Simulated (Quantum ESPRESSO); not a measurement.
# The band structure of MgTe

MgTe in the hexagonal space group P6₃/mmc; a = 4.266 Å and c = 6.719 Å. These bands were calculated in Quantum ESPRESSO with the PBEsol functional (a plane-wave cutoff of 612 eV and 6 × 6 × 4 k-points). Dots are the computed points. Zero is the top of the valence band.

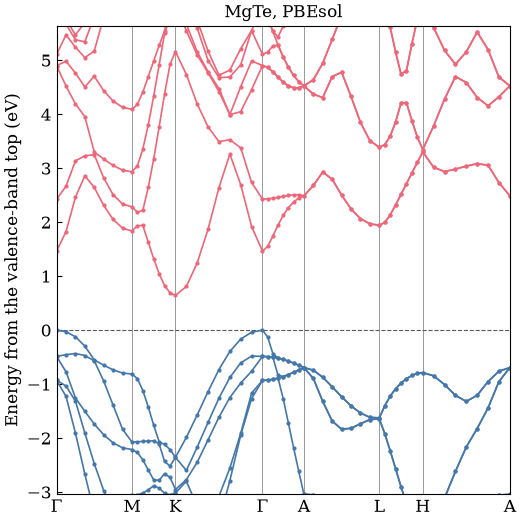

Along this path the valence-band top lies at Γ and the conduction-band bottom at K. That makes an indirect gap of 0.64 eV. Vertical transitions start at 1.46 eV, at Γ. The run leaves out spin–orbit coupling, which for Te splits and shifts bands noticeably. MgTe normally takes another structure (P6₃mc).

Measured cost of this study's runs, whether or not they are used above (Quantum ESPRESSO's pw.x, PBEsol, MgTe, 4 atoms, cutoff 45 Ry), all on 8 MPI ranks of Arm Neoverse V1, shared host:

| run | k-mesh | wall time |
| --- | --- | --- |
| SCF | 6×6×4 | 6.9 s |
| bands at fixed density | – | 12 s |

Each time is that of one step. Some steps read the files of earlier runs, which need not all be listed here.

[This study's Quantum ESPRESSO runs used version 7.5.]
